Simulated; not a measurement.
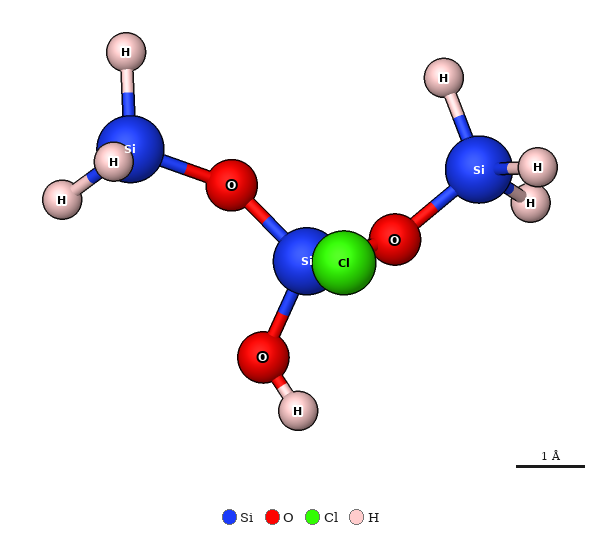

Figure 1. The structure as given in the input (ball-and-stick view, seen at a tilt). Bond lengths as drawn: Cl–Si 2.05 Å, H–O 0.96 Å, H–Si 1.48 Å and O–Si 1.60 to 1.64 Å.

# Single-point calculation of Si3H7ClO3

Si3H7ClO3, computed with RKS B97M-V/def2-TZVPP.

The geometry comes from this level: PBE0-D4/def2-TZVP.

**Input file**
```yaml
crystal:
  periodic: [false, false, false]
  atoms:
    - {symbol: Si, position_ang: [0.730753, -1.211990, 0.584110]}
    - {symbol: O, position_ang: [0.899646, 0.124950, 1.463036]}
    - {symbol: Si, position_ang: [0.262426, 1.056183, 2.657111]}
    - {symbol: O, position_ang: [-0.584844, -1.115106, -0.329444]}
    - {symbol: Si, position_ang: [-1.537881, -1.861745, -1.440227]}
    - {symbol: Cl, position_ang: [0.553413, -2.796669, 1.871721]}
    - {symbol: O, position_ang: [2.000959, -1.435176, -0.396675]}
    - {symbol: H, position_ang: [-1.119149, 1.463278, 2.298893]}
    - {symbol: H, position_ang: [1.123764, 2.254028, 2.795412]}
    - {symbol: H, position_ang: [0.243569, 0.296820, 3.931890]}
    - {symbol: H, position_ang: [-2.867631, -1.208172, -1.400531]}
    - {symbol: H, position_ang: [-0.941704, -1.711316, -2.790182]}
    - {symbol: H, position_ang: [-1.670635, -3.302368, -1.107659]}
    - {symbol: H, position_ang: [2.861829, -1.582491, -0.003124]}
basis:
  gaussian: {orbitals: def2-TZVPP}
hamiltonian: {xc: {name: B97M-V}}
```

Machine: 4 CPU threads, shared host.

Launch command:
```bash
dft run in.yaml --threads 4 --pin off --events-out ev --progress --plain --max-ram 66560MiB --backend cuda --devices 0, --max-vram 37GiB
```

**The program's output**
```
Functional definition: B97M-V
  name "B97M-V"
  cite "Mardirossian & Head-Gordon, J. Chem. Phys. 142, 074111 (2015) doi:10.1063/1.4907719"
  cite "Becke, J. Chem. Phys. 107, 8554 (1997) doi:10.1063/1.475007"
  cite "Vydrov & Van Voorhis, J. Chem. Phys. 133, 244103 (2010) doi:10.1063/1.3521275"
  # Of w^i u^j: cxij and so on, Table III.
  parameter cx00 = 1.000
  parameter cx01 = 1.308
  parameter cx02 = 1.901
  parameter cx10 = 0.416
  parameter cx11 = 3.070
  parameter css00 = 1.000
  parameter css02 = -1.855
  parameter css10 = -5.668
  parameter css32 = -20.497
  parameter css42 = -20.364
  parameter cos00 = 1.000
  parameter cos01 = 1.573
  parameter cos03 = -6.298
  parameter cos10 = 2.535
  parameter cos32 = -6.427
  parameter b = 6.0
  parameter c = 0.01
  gx(w, u) = cx00 + cx01*u + cx02*u^2 + (cx10 + cx11*u)*w
  gss(w, u) = css00 + css02*u^2 + css10*w + (css32*w^3 + css42*w^4)*u^2
  gos(w, u) = cos00 + cos01*u + cos03*u^3 + cos10*w + cos32*w^3*u^2
  exchange = spin_sum(e_x_unif_s*gx(b97_w, b97_u_x))
  correlation = spin_sum(e_c_pw_mod_same_spin*gss(b97_w, b97_u_same))
      + integral(e_c_pw_mod_opposite_spin*gos(b97_w_opposite, b97_u_opposite)) + vv10(b, c)
2024 factors; their error is unknown
mean field evaluation 1: about -42397.7330 eV, gradient 9.4e1 eV
mean field evaluation 2: about -42357.8416 eV, gradient 1.7e2 eV
mean field evaluation 4: about -42411.5174 eV, gradient 9.9e0 eV
mean field evaluation 8: about -42411.7254 eV, gradient 3.2e-1 eV
mean field evaluation 16: about -42411.6696 eV, gradient 1.0e-3 eV
mean field -42411.66960872 eV, -1558.6001104581 hartree, gradient 4.7e-5 eV, S^2 0.000000; 0 other end points of the search recorded, 0 dependent functions left out
reference -42411.66969366 eV, -1558.6001135798 hartree; 45, 45 occupied and 314, 314 virtual orbitals, 2024 factors
Total energy: -42411.66969366 eV, -1558.6001135798 hartree
```

**Key numbers**

| quantity | value |
| --- | --- |
| outcome | converged |
| total energy | −42411.6697 eV |
| SCF solution under orbital rotations | stable |
| wall time | 13 s (CPU time 10 s) |
| peak memory | 1.3 GiB |

Hardware: one NVIDIA H100 GPU, with 4 threads of AMD EPYC 7R13. The machine and GPU were shared with other jobs. The program was a development build.
